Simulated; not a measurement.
# Sr₂NH: infrared lines

Sr₂NH in the trigonal space group R3̄m, with a = 3.766 Å and c = 18.730 Å. The modes were computed with PBEsol by linear response (a plane-wave cutoff of 420 eV and 9 × 9 × 9 k-points), at the computed lattice constants. Each line is drawn with a width of 6 cm⁻¹, chosen for the plot; the lines are those of transverse modes, and the longitudinal ones of polar modes lie higher.

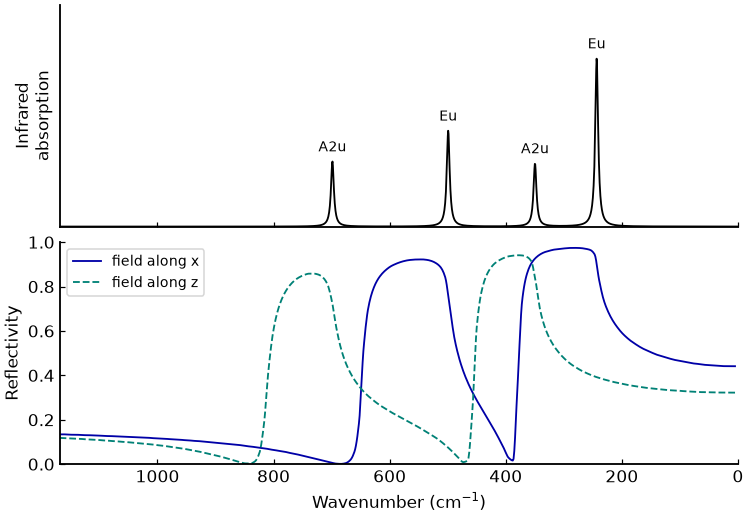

**At which wavenumber is the strongest infrared line?** 243.3 cm⁻¹.

**How many lines does the infrared spectrum show, counting those above 3 % of the strongest?** Four, although there are 9 optical modes at the zone centre.

| frequency (cm⁻¹) | modes | symmetry | infrared (strongest = 100) |
| --- | --- | --- | --- |
| 106.9 | 2 | Eg | 0 |
| 200.7 | 1 | A1g | 0 |
| 243.3 | 2 | Eu | 100 |
| 349.6 | 1 | A2u | 38 |
| 499.1 | 2 | Eu | 57 |
| 698.6 | 1 | A2u | 39 |

With the field along x more than 80 % of the light is reflected from about 235 to 365 cm⁻¹ and from about 500 to 625 cm⁻¹: reststrahlen bands. The reflectivity treats each mode as an oscillator whose damping is assumed to be 2 % of its frequency.

The structure is taken as given: this run doesn't tell whether it is the form that the compound takes at room conditions.

Measured cost: 3.2 min on 2 threads of Arm Neoverse V2, shared host (DFPT phonons, PBEsol, Sr2HN, 4 atoms, k-mesh 9×9×9, cutoff 420 eV).
